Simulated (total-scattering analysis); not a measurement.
# G(r) of liquid Na(I₀.₅₈,Cl₀.₄₂)

Liquid Na(I₀.₅₈,Cl₀.₄₂) at 1620 K, in a periodic box of 512 atoms; classical molecular dynamics, Lennard-Jones and Coulomb ion parameters for SPC/E (Joung and Cheatham, J. Phys. Chem. B 112, 9020 (2008)), full charges. The density is 1.66 g/cm³. All curves are averages over 5.2 ps.

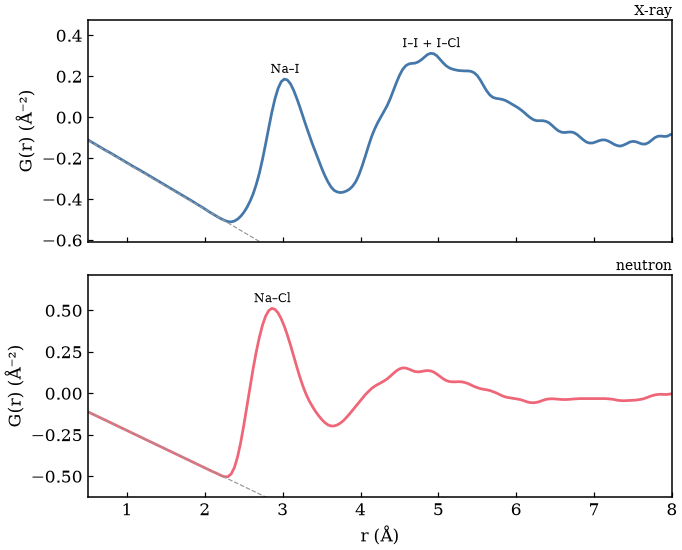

In the X-ray curve the peak at 3.03 Å comes mainly from Na–I pairs and that at 4.91 Å from I–I and I–Cl pairs together. In the neutron curve the peak at 2.87 Å comes mainly from Na–Cl pairs. X-rays bring out I–I (40 % of their weight at Q = 0, 8 % for neutrons), neutrons Na–Cl (25 % against 7 %). At small r no two atoms meet, and G(r) follows −4πρ₀r (dashed) with ρ₀ = 0.0179 atoms per Å³. Measured curves are checked by that slope. The curves include the broadening of a measurement up to Q = 25 Å⁻¹ with a Lorch window.

Values given without a source come from calculations.

Run time: 79 s on 1 thread of Arm Neoverse V2, shared host (LAMMPS, dynamics of 58500 steps in all, Na256I149Cl107, 512 atoms).
